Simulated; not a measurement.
# Se_F-Ge_Y (−1) in a 64-atom cell of YF3 (Pnma)

Aim: the structure, spin and electronic states of Se_F-Ge_Y in YF3 (Pnma) with charge −1. The model is a cell of 64 host atoms with 1 F and 1 Y taken out and 1 Se and 1 Ge put in.

Method: plane-wave PAW DFT, PBEsol; relaxation and single points of a defect supercell at fixed charge in a uniform background.

## Step 1: Set-up

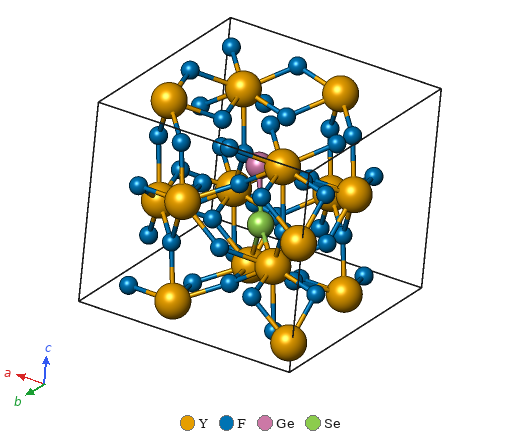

The cell as given, from a free direction (yttrium orange, fluorine blue, germanium pink, selenium green).

The cell holds 64 atoms: 15 Y, 47 F, 1 Ge and 1 Se. Cell: a = 9.320 Å, b = 9.320 Å, c = 8.738 Å, α = 90.0°, β = 90.0°, γ = 85.6°. It derives from YF3 (space group Pnma). Nearest the centre at fractional (0.402, 0.348, 0.662): Se51 at 1.14 Å, Ge37 at 1.14 Å, F41 at 2.27 Å, F58 at 2.27 Å, F63 at 2.29 Å, F47 at 2.29 Å, F56 at 2.70 Å, F11 at 2.93 Å. The cell carries charge −1.

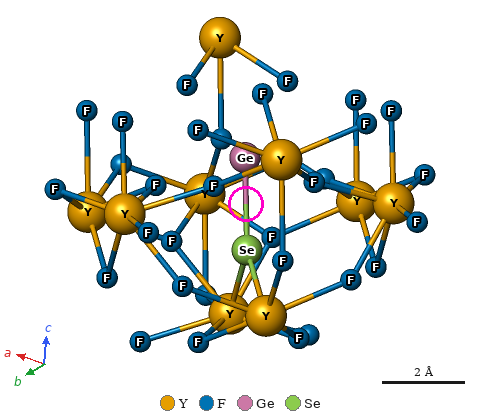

The atoms within 5 Å of the centre. A ring marks the centre wherever it is empty.

The host's dielectric constants go in as inputs: (2.82, 2.74, 2.68) for the electrons alone, (10.04, 9.91, 15.72) with the ions, computed on the host (DFPT, PBEsol).

The cell's shortest repeat is 8.7 Å.

The total moment is held at 1 μB.

## Step 2: Relaxation, PBEsol

The atoms start from small random displacements, which break the site symmetry. Forces are taken at the zone centre alone. The cell holds 1 electron more than the neutral one, with a uniform background that keeps it neutral on the whole. The electron count is odd, so at least one spin is unpaired; this run locks the moment at 1 μB.

Contents of qm1_M1.relax/input.yaml:

```yaml
crystal:
  lattice:
    - [6.33103601, 6.83936156, 0.0]
    - [-6.33103601, 6.83936156, 0.0]
    - [0.0, 0.0, 8.73806166]
  atoms:
    - { symbol: "Y", position: [0.19045052, 0.55954948, 0.46932742] }
    - { symbol: "Y", position: [0.69045052, 0.05954948, 0.46932742] }
    - { symbol: "Y", position: [0.05954948, 0.19045052, 0.21932742] }
    - { symbol: "Y", position: [0.55954948, 0.69045052, 0.21932742] }
    - { symbol: "Y", position: [0.44045052, 0.30954948, 0.28067258] }
    - { symbol: "Y", position: [0.94045052, 0.80954948, 0.28067258] }
    - { symbol: "Y", position: [0.30954948, 0.94045052, 0.03067258] }
    - { symbol: "Y", position: [0.80954948, 0.44045052, 0.03067258] }
    - { symbol: F, position: [0.30095837, 0.13589914, 0.1890046] }
    - { symbol: F, position: [0.80095837, 0.63589914, 0.1890046] }
    - { symbol: F, position: [0.44904163, 0.11410086, 0.4390046] }
    - { symbol: F, position: [0.94904163, 0.61410086, 0.4390046] }
    - { symbol: F, position: [0.36410086, 0.69904163, 0.0609954] }
    - { symbol: F, position: [0.86410086, 0.19904163, 0.0609954] }
    - { symbol: F, position: [0.38589914, 0.55095837, 0.3109954] }
    - { symbol: F, position: [0.88589914, 0.05095837, 0.3109954] }
    - { symbol: F, position: [0.38655222, 0.86344778, 0.29472565] }
    - { symbol: F, position: [0.88655222, 0.36344778, 0.29472565] }
    - { symbol: F, position: [0.36344778, 0.38655222, 0.04472565] }
    - { symbol: F, position: [0.86344778, 0.88655222, 0.04472565] }
    - { symbol: F, position: [0.13655222, 0.11344778, 0.45527435] }
    - { symbol: F, position: [0.63655222, 0.61344778, 0.45527435] }
    - { symbol: F, position: [0.11344778, 0.63655222, 0.20527435] }
    - { symbol: F, position: [0.61344778, 0.13655222, 0.20527435] }
    - { symbol: F, position: [0.11410086, 0.94904163, 0.1890046] }
    - { symbol: F, position: [0.61410086, 0.44904163, 0.1890046] }
    - { symbol: F, position: [0.13589914, 0.80095837, 0.4390046] }
    - { symbol: F, position: [0.63589914, 0.30095837, 0.4390046] }
    - { symbol: F, position: [0.05095837, 0.38589914, 0.0609954] }
    - { symbol: F, position: [0.55095837, 0.88589914, 0.0609954] }
    - { symbol: F, position: [0.19904163, 0.36410086, 0.3109954] }
    - { symbol: F, position: [0.69904163, 0.86410086, 0.3109954] }
    - { symbol: "Y", position: [0.19045052, 0.55954948, 0.96932742] }
    - { symbol: "Y", position: [0.69045052, 0.05954948, 0.96932742] }
    - { symbol: "Y", position: [0.05954948, 0.19045052, 0.71932742] }
    - { symbol: "Y", position: [0.55954948, 0.69045052, 0.71932742] }
    - { symbol: Ge, position: [0.44045052, 0.30954948, 0.78067258] }
    - { symbol: "Y", position: [0.94045052, 0.80954948, 0.78067258] }
    - { symbol: "Y", position: [0.30954948, 0.94045052, 0.53067258] }
    - { symbol: "Y", position: [0.80954948, 0.44045052, 0.53067258] }
    - { symbol: F, position: [0.30095837, 0.13589914, 0.6890046] }
    - { symbol: F, position: [0.80095837, 0.63589914, 0.6890046] }
    - { symbol: F, position: [0.44904163, 0.11410086, 0.9390046] }
    - { symbol: F, position: [0.94904163, 0.61410086, 0.9390046] }
    - { symbol: F, position: [0.36410086, 0.69904163, 0.5609954] }
    - { symbol: F, position: [0.86410086, 0.19904163, 0.5609954] }
    - { symbol: F, position: [0.38589914, 0.55095837, 0.8109954] }
    - { symbol: F, position: [0.88589914, 0.05095837, 0.8109954] }
    - { symbol: F, position: [0.38655222, 0.86344778, 0.79472565] }
    - { symbol: F, position: [0.88655222, 0.36344778, 0.79472565] }
    - { symbol: Se, position: [0.36344778, 0.38655222, 0.54472565] }
    - { symbol: F, position: [0.86344778, 0.88655222, 0.54472565] }
    - { symbol: F, position: [0.13655222, 0.11344778, 0.95527435] }
    - { symbol: F, position: [0.63655222, 0.61344778, 0.95527435] }
    - { symbol: F, position: [0.11344778, 0.63655222, 0.70527435] }
    - { symbol: F, position: [0.61344778, 0.13655222, 0.70527435] }
    - { symbol: F, position: [0.11410086, 0.94904163, 0.6890046] }
    - { symbol: F, position: [0.61410086, 0.44904163, 0.6890046] }
    - { symbol: F, position: [0.13589914, 0.80095837, 0.9390046] }
    - { symbol: F, position: [0.63589914, 0.30095837, 0.9390046] }
    - { symbol: F, position: [0.05095837, 0.38589914, 0.5609954] }
    - { symbol: F, position: [0.55095837, 0.88589914, 0.5609954] }
    - { symbol: F, position: [0.19904163, 0.36410086, 0.8109954] }
    - { symbol: F, position: [0.69904163, 0.86410086, 0.8109954] }
  host:
    repeats: [1, 1, 2]
    atoms:
      - { symbol: "Y", position: [0.19045052, 0.55954948, 0.93865484] }
      - { symbol: "Y", position: [0.69045052, 0.05954948, 0.93865484] }
      # ... 30 more atoms of the perfect host
total_charge: -1
basis:
  ecutwfc: 420
  xc_grid: 2
hamiltonian:
  xc: pbesol
kpoints:
  mp_grid: { grid: [1, 1, 1] }
magnetization:
  spin_polarized: true
  initial_magnetization: 1
  spin_locking: { lock_magnetization: hard }
scf:
  occupations: { method: fixed }
  max_iter: 80
output:
  forces: true
  charged_corrections:
    epsilon: [2.82, 2.74, 2.68]
    static_epsilon: [10.04, 9.91, 15.72]
    defect_position: [0.402248, 0.347752, 0.66232]
relax:
  f_tol: 0.02
  max_steps: 80
  random_displacement: { seed: 5186 }
checkpoint:
  write: "../qm1_M1.relax.run"
  compress: false
  write_wavefunctions: true
  write_every: 100000
```

Command:

```
$ dft run input.yaml --threads 4 --pin off --max-ram 6594MiB --backend cpu --events-out ev --progress --plain --runs-dir out
```

Numbers of over 12 decimals in the logs are rounded to 6 here.

Output:

```text
[... repeated set-up lines and file paths are left out, and long positions are rounded to six places ...]
Engine: dft, aarch64-unknown-linux-gnu
Pseudopotentials: kind: paw
Pseudopotential: Y, paw, valence charge 11, recommended cutoff 420 eV (normal), Y.paw
Pseudopotential: F, paw, valence charge 7, recommended cutoff 420 eV (normal), F.paw
Pseudopotential: Ge, paw, valence charge 14, recommended cutoff 420 eV (normal), Ge.paw
Pseudopotential: Se, paw, valence charge 16, recommended cutoff 420 eV (normal), Se.paw
Functional definition: PBEsol
  exchange = pbesol_x
  correlation = pbesol_c
Crystal: 64 atoms, lattice volume = 756.720 Å³
Basis set: ecut = 420 eV, 14795 PW (Γ), exchange–correlation on 128×128×120 points (8 copies of the dense FFT grid, shifted against one another)
Bands: 327, of which v1, the nominal top of the filled ones, is band 263 counted from 1 (262 counted from 0)
Symmetry: 1 space group operations
k-points: 1
Non-local potential: Y, projectors of the file, l = 0: 3, l = 1: 2, l = 2: 2, l = 3: 1
Non-local potential: F, projectors of the file, l = 0: 2, l = 1: 2, l = 2: 1
Non-local potential: Ge, projectors of the file, l = 0: 2, l = 1: 2, l = 2: 3, l = 3: 1
Non-local potential: Se, projectors of the file, l = 0: 2, l = 1: 2, l = 2: 3, l = 3: 1
PAW form: soft (Blöchl's): semilocal exchange-correlation on the pseudo side does not see the compensation charge
PAW frozen core: Y, regenerated for the run's functional, and the local potential with it (the file was generated under x = pbe(κ = 0.804, μ = 0.219515), c = pbe(β = 0.066725))
PAW frozen core: F, regenerated for the run's functional, and the local potential with it (the file was generated under x = pbe(κ = 0.804, μ = 0.219515), c = pbe(β = 0.066725))
PAW frozen core: Ge, regenerated for the run's functional, and the local potential with it (the file was generated under x = pbe(κ = 0.804, μ = 0.219515), c = pbe(β = 0.066725))
PAW frozen core: Se, regenerated for the run's functional, and the local potential with it (the file was generated under x = pbe(κ = 0.804, μ = 0.219515), c = pbe(β = 0.066725))
PAW one-centre angular grid: Y, 590 points (default); XC on 64 Gauss nodes
PAW one-centre angular grid: F, 110 points (default); XC on 64 Gauss nodes
PAW one-centre angular grid: Ge, 590 points (default); XC on 64 Gauss nodes
PAW one-centre angular grid: Se, 590 points (default); XC on 64 Gauss nodes
Initial density: superposition of atomic densities (chi_scale 0.1, normalization cell, long waves kept (reshape's long-wave potential 0.52 eV rms))
Starting moments: Σ|m| = 1 μB on 64 of 64 sites
Initial wavefunctions: pseudopotential atomic-orbital guess
Functional: x = pbesol(κ = 0.804, μ = 0.123457), c = pbesol(β = 0.046)
SCF iter   1: F=—  HF=-104369.372181 eV  |F-HF|=—  |Δ(HF+E_count)|=         —  Δρ=6.35e-2 (↑6.26e-2 ↓6.35e-2)  dr2=1.39e2  dr2_m=1.14e-1  M=1.000 μB ∫|m|=1.083 μB  β_m=0.30  ethr=3.10e-3  ⟨swp⟩=5.0  Hψ=2212  notcnv=0  defer=124
preconditioner: auto → Resta (q_TF=auto, 2.567 Å⁻¹)  ε∞=4.5  [insulator: Δε(μ)=0.133 eV  Ē_g=15.747 eV  n_scr=218 (ndim 8)  ℏωp=29.4 eV  f_vac=0.000  ε∞_Penn≈4.5]
spin=Collinear: Resta preconditioning applied to the charge; magnetization (m = ρ↑ − ρ↓) channel mixes plain (no charge-response kernel on spin).
SCF iter   2: F=—  HF=-104341.886265 eV  |F-HF|=—  |Δ(HF+E_count)|=    2.75e1  Δρ=2.46e-2 (↑2.44e-2 ↓2.46e-2)  dr2=3.37e1  dr2_m=7.66e-2  M=1.000 μB ∫|m|=1.111 μB  β_m=0.40  ethr=3.10e-3  ⟨swp⟩=4.0  Hψ=1247  notcnv=0  defer=124
SCF iter   3: F=—  HF=-104333.496525 eV  |F-HF|=—  |Δ(HF+E_count)|=    8.39e0  Δρ=1.03e-2 (↑1.02e-2 ↓1.03e-2)  dr2=6.91e0  dr2_m=2.82e-2  M=1.000 μB ∫|m|=1.111 μB  β_m=0.59  ethr=3.10e-3  ⟨swp⟩=3.0  Hψ=1009  notcnv=0  defer=121
SCF iter   4: F=—  HF=-104331.440911 eV  |F-HF|=—  |Δ(HF+E_count)|=    2.06e0  Δρ=4.91e-3 (↑3.98e-3 ↓4.91e-3)  dr2=4.66e-1  dr2_m=1.14e-2  M=1.000 μB ∫|m|=1.106 μB  β_m=0.67  ethr=1.32e-3  ⟨swp⟩=3.0  Hψ=1247  notcnv=0  defer=125
SCF iter   5: F=—  HF=-104331.419270 eV  |F-HF|=—  |Δ(HF+E_count)|=   2.16e-2  Δρ=2.18e-3 (↑2.10e-3 ↓2.18e-3)  dr2=1.16e-1  dr2_m=9.06e-4  M=1.000 μB ∫|m|=1.110 μB  β_m=0.69  ethr=8.88e-5  ⟨swp⟩=3.0  Hψ=1214  notcnv=0  defer=125
SCF iter   6: F=—  HF=-104331.420229 eV  |F-HF|=—  |Δ(HF+E_count)|=   9.59e-4  Δρ=5.35e-4 (↑4.88e-4 ↓5.35e-4)  dr2=9.50e-3  dr2_m=1.33e-4  M=1.000 μB ∫|m|=1.111 μB  β_m=0.77  ethr=2.21e-5  ⟨swp⟩=3.0  Hψ=932  notcnv=0  defer=125
SCF iter   7: F=—  HF=-104331.425407 eV  |F-HF|=—  |Δ(HF+E_count)|=   5.18e-3  Δρ=2.98e-4 (↑2.68e-4 ↓2.98e-4)  dr2=1.92e-3  dr2_m=2.50e-5  M=1.000 μB ∫|m|=1.111 μB  β_m=0.77  ethr=1.81e-6  ⟨swp⟩=2.0  Hψ=1183  notcnv=0  defer=125
SCF iter   8: F=—  HF=-104331.426054 eV  |F-HF|=—  |Δ(HF+E_count)|=   6.47e-4  Δρ=1.36e-4 (↑1.05e-4 ↓1.36e-4)  dr2=3.57e-4  dr2_m=8.24e-6  M=1.000 μB ∫|m|=1.110 μB  β_m=0.74  ethr=3.66e-7  ⟨swp⟩=2.0  Hψ=1062  notcnv=0  defer=125
SCF iter   9: F=—  HF=-104331.426097 eV  |F-HF|=—  |Δ(HF+E_count)|=   4.28e-5  Δρ=3.51e-5 (↑3.37e-5 ↓3.51e-5)  dr2=3.02e-5  dr2_m=2.87e-7  M=1.000 μB ∫|m|=1.110 μB  β_m=0.78  ethr=6.79e-8  ⟨swp⟩=2.0  Hψ=1011  notcnv=0  defer=125
[...]
relax step  11: F+E_penalty+E_count = -104334.92787523 eV  Δ(F+E_penalty+E_count) = -2.041e-2 eV  max|allowed force component| = 2.082e-1 eV/Å  Δτ_max = 0.0866 Å  (6 SCF iters, dr2 threshold 2.93e-5 eV, accepted)
relax step  12: F+E_penalty+E_count = -104334.96815396 eV  Δ(F+E_penalty+E_count) = -4.028e-2 eV  max|allowed force component| = 1.943e-1 eV/Å  Δτ_max = 0.1404 Å  (5 SCF iters, dr2 threshold 4.33e-5 eV, accepted)
relax step  13: F+E_penalty+E_count = -104334.97641631 eV  Δ(F+E_penalty+E_count) = -8.262e-3 eV  max|allowed force component| = 1.128e-1 eV/Å  Δτ_max = 0.0405 Å  (5 SCF iters, dr2 threshold 3.29e-5 eV, accepted)
relax step  14: F+E_penalty+E_count = -104334.98053015 eV  Δ(F+E_penalty+E_count) = -4.114e-3 eV  max|allowed force component| = 4.123e-2 eV/Å  Δτ_max = 0.0223 Å  (6 SCF iters, dr2 threshold 4.28e-6 eV, accepted)
relax step  15: F+E_penalty+E_count = -104334.98200067 eV  Δ(F+E_penalty+E_count) = -1.471e-3 eV  max|allowed force component| = 4.129e-2 eV/Å  Δτ_max = 0.0278 Å  (7 SCF iters, accepted)
[...]
relax step  16: F+E_penalty+E_count = -104334.98265886 eV  Δ(F+E_penalty+E_count) = -6.582e-4 eV  max|allowed force component| = 1.274e-2 eV/Å  Δτ_max = 0.0095 Å  (6 SCF iters, accepted)
NSCF: frozen V_eff on 1 k-points
the band table was solved once a step of the walk had ended and its energy, with any forces and stress, was formed, with the checks that follow a solve (2603 applications of the Hamiltonian). They found nothing against the state; [...]
SCF converged after 6 iterations
Stability checked in part: among states of this total moment the steps that led to this state did not find it unstable. No probe was made; neither looks for a lower state of another moment (fixed_total_moment; see scf.lower_state_search)
Magnetization: 1.0000 μB (263.0000 up, 262.0000 down)
Absolute magnetization: 1.0734 μB (∫|ρ↑−ρ↓|, with the PAW one-centre terms)
Spin contamination: 0.0020 ħ² per cell (⟨S²⟩ above its minimum at these occupations)
Per-site moments (μB) at R_I (Å): [(0.00187359, 0.920583), (0.000665524, 0.913002), (0.000163929, 0.929455), [... 61 left out ...]
Free energy (F): -104334.982659 eV
Harris-Foulkes:  -104334.982659 eV  (|F-HF|=3.13e-8)
Internal energy: -104334.982659 eV  (E = F + TS)
E sigma→0 (E₀):  -104334.982659 eV
Fermi energy:    8.994955 (↑ 8.994955, ↓ 8.816061) eV
--- Per-component energies (eV) ---
  E_band       = -2841.413616
  E_kinetic    = 14553.059000
  E_local      = -36016.867390  (includes V_loc(G=0)·N_el)
  E_nonlocal   = 4059.348581
  E_hartree    = 13263.970275
  E_xc         = -6493.459581
  E_vxc        = -7960.241358  (∫ρ·V_xc dr)
  E_paw        = -54551.144906  (= ΣΔE_a)
  E_vpaw       = -4004.742739  (= ΣTr[D̂ρ^β])
  E_aug_tail   = 0.095779  (compensation charges beyond the density's cutoff)
  E_ewald      = -39156.137199
  E_core_change = 6.152782  (= ΣΔE_core)
  E_smearing   = -0.000000  (= −TS)
  E_closure    = 0.000000  (closes the sum)
  E_deformation_potential = -16.985463  (in the stress; not in F)
  Σ components = -104334.982659   (vs F -104334.982659, Δ=0.00e0)
--- Forces (eV/Å), atoms counted from 1 ---
  atom   1  Y     -0.00316496     0.00271756     0.00161012
  atom   2  Y     -0.00103216    -0.00058450     0.00580742
  [... 8 atoms left out ...]
  atom  11  F      0.00372247     0.00042340    -0.00620588
  [... 16 atoms left out ...]
  atom  28  F      0.00379205    -0.00309227    -0.00257344
  [... 8 atoms left out ...]
  atom  37  Ge     0.00212288    -0.00617959    -0.01274242
  [... 3 atoms left out ...]
  atom  41  F      0.00304602     0.00991187     0.00940188
  [... 5 atoms left out ...]
  atom  47  F      0.00200733    -0.00185546     0.00973067
  [... 3 atoms left out ...]
  atom  51  Se     0.00024685    -0.00228623    -0.00242958
  [... 4 atoms left out ...]
  atom  56  F     -0.00730385    -0.00158737     0.00709778
  [... 1 atom left out ...]
  atom  58  F      0.00545996     0.00060155     0.00600503
  [... 4 atoms left out ...]
  atom  63  F      0.00058981     0.00225775     0.00515640
  [... 1 atom left out ...]
  max |Σ_I F_I| component: 1.10e-4 eV/Å
--- Charged-cell corrections in eV (Makov–Payne, q = -1.000 e, ε = [10.040, 9.910, 15.720]) ---
  F (periodic)     = -104334.982659  (uncorrected; the corrections below are reported, never added to it)
  E_corr1          = +0.187644  (monopole, q²α_M/2ε̄L, of the cell on which ε is isotropic)
  F Makov-Payne    = -104334.795015  (F + E_corr1; no measured alignment; for a localised charge, not one spread in a band: unchecked)
  no potential alignment in this run, which stands beside a crystal: run the host's input off dft write-host-input, and read the two finished runs by dft place-levels (neither reads a slab, a wire or a sheet, whose cell leaves a vacuum)
--- Band table (eV) ---
  k-point 0 ↑: bands = ["-37.1108", "-37.0394", "-37.0205", "-36.7990", [... 319 left out ...] "15.7651", "15.7916", "15.8282", "15.8745"]
  k-point 0 ↓: bands = ["-37.0276", "-36.9739", "-36.9545", "-36.7847", [... 319 left out ...] "15.7742", "15.7994", "15.8358", "15.8852"]
--- Relaxed structure (16 steps of the walk, 14 accepted, 0 SCFs on fresh bases) ---
  F+E_penalty+E_count = -104334.98265886 eV   max|allowed force component| = 1.274e-2 eV/Å
  atoms:
    - { symbol: Y, position: [0.175900, 0.569394, 0.454969] }
    - { symbol: Y, position: [0.690934, 0.057260, 0.468927] }
    [... 8 atoms left out ...]
    - { symbol: F, position: [0.452295, 0.107376, 0.432760] }
    [... 16 atoms left out ...]
    - { symbol: F, position: [0.656333, 0.290649, 0.421500] }
    [... 8 atoms left out ...]
    - { symbol: Ge, position: [0.441183, 0.271918, 0.786522] }
    [... 3 atoms left out ...]
    - { symbol: F, position: [0.305768, 0.126969, 0.696795] }
    [... 5 atoms left out ...]
    - { symbol: F, position: [0.380747, 0.577757, 0.825922] }
    [... 3 atoms left out ...]
    - { symbol: Se, position: [0.407456, 0.407553, 0.561377] }
    [... 4 atoms left out ...]
    - { symbol: F, position: [0.606238, 0.132652, 0.711169] }
    [... 1 atom left out ...]
    - { symbol: F, position: [0.655135, 0.455440, 0.719329] }
    [... 4 atoms left out ...]
    - { symbol: F, position: [0.189862, 0.361134, 0.814352] }
    [... 1 atom left out ...]
```

It took 2.7 min on 4 threads of Arm Neoverse V2, shared host; peak memory 1.8 GiB; 10 min of CPU time.

Step by step:

| step | energy less that of the first step (eV) | largest force component (eV/Å) |
| --- | --- | --- |
| 1 | 0.0000 | 5.1665 |
| 2 | -2.9465 | 0.7662 |
| 3 | -3.2874 | 0.8079 |
| 4 | -3.3692 | 0.4339 |
| 5 | -3.3249 | 0.6306 |
| 6 | -3.4349 | 0.1998 |
| 7 | -3.4475 | 0.1037 |
| 8 | -3.4544 | 0.1030 |
| 9 | -3.4205 | 0.6473 |
| 10 | -3.4813 | 0.1722 |
| 11 | -3.5018 | 0.2082 |
| 12 | -3.5420 | 0.1943 |
| 13 | -3.5503 | 0.1128 |
| 14 | -3.5544 | 0.0412 |
| 15 | -3.5559 | 0.0413 |
| 16 | -3.5565 | 0.0127 |

Relaxation steps 5, 9 were tried and not accepted.

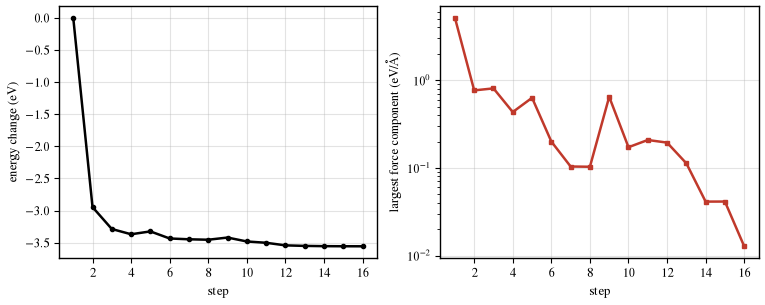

Energy and largest force along the relaxation.

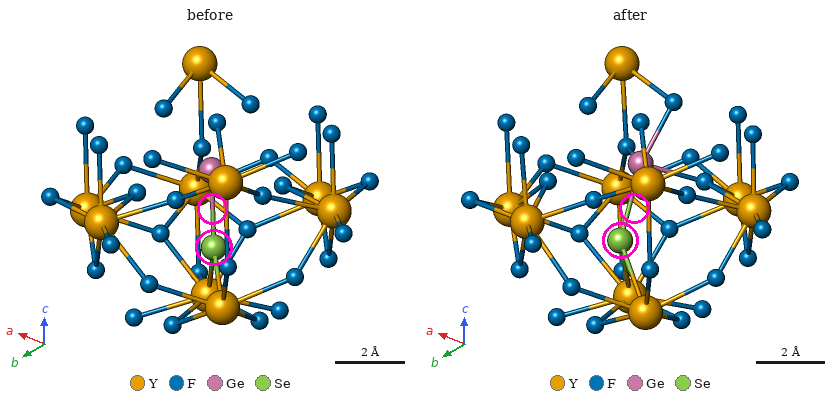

Before and after: the atoms that start within 5 Å of the centre. Se51, which moves most, is ringed if it is among them. A ring with no atom in it marks the empty centre.

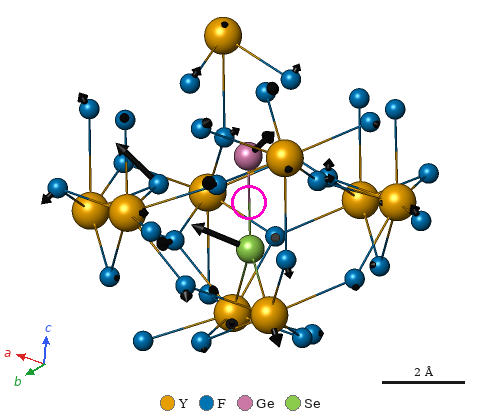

Displacements in the relaxation from the typed sites near the centre, exaggerated, the mean shift taken out; the longest in the cell stands for 0.50 Å. A ring marks the centre wherever it is empty.

The atoms that moved most (Å, from the sites as typed, ahead of the random displacement, the mean shift of all atoms taken out):

| atom | dx | dy | dz | length |
| --- | --- | --- | --- | --- |
| Se51 | 0.149 | 0.447 | 0.153 | 0.496 |
| F58 | 0.223 | 0.327 | 0.272 | 0.480 |
| Ge37 | 0.246 | -0.250 | 0.058 | 0.355 |
| F47 | -0.199 | 0.151 | 0.138 | 0.285 |
| F28 | 0.198 | 0.072 | -0.146 | 0.256 |
| Y1 | -0.151 | -0.029 | -0.118 | 0.194 |
| F19 | -0.132 | -0.036 | 0.116 | 0.180 |
| Y5 | 0.076 | -0.024 | -0.127 | 0.150 |

The largest force component ends at 0.0127 eV/Å, within the tolerance of 0.02 eV/Å. The energy fell by 3.56 eV, counted from the randomly displaced start.

Neighbours of the ideal centre at the end:

| atom | distance (Å) |
| --- | --- |
| Se51 | 1.046 |
| Ge37 | 1.330 |
| F41 | 2.328 |
| F63 | 2.379 |
| F47 | 2.572 |
| F58 | 2.679 |
| F56 | 2.688 |
| F11 | 3.016 |

[end of part 1 of 3]

[Logs are printed without paths, hosts, clocks, repeated set-up lines and the standing remarks that a program may print on its own settings, such as how far it seeks lower states.]

[Hosts, paths, dates, database ids (printed as entryN), source tags and the programs' standing remarks are cut or masked in the printed files.]

[A defect's name tells the site on which it was built; relaxed atoms can leave that site.]

[For some hosts the program warned that the k-mesh of the response run may be too coarse for force constants and the static dielectric constant; such warnings are not shown here.]
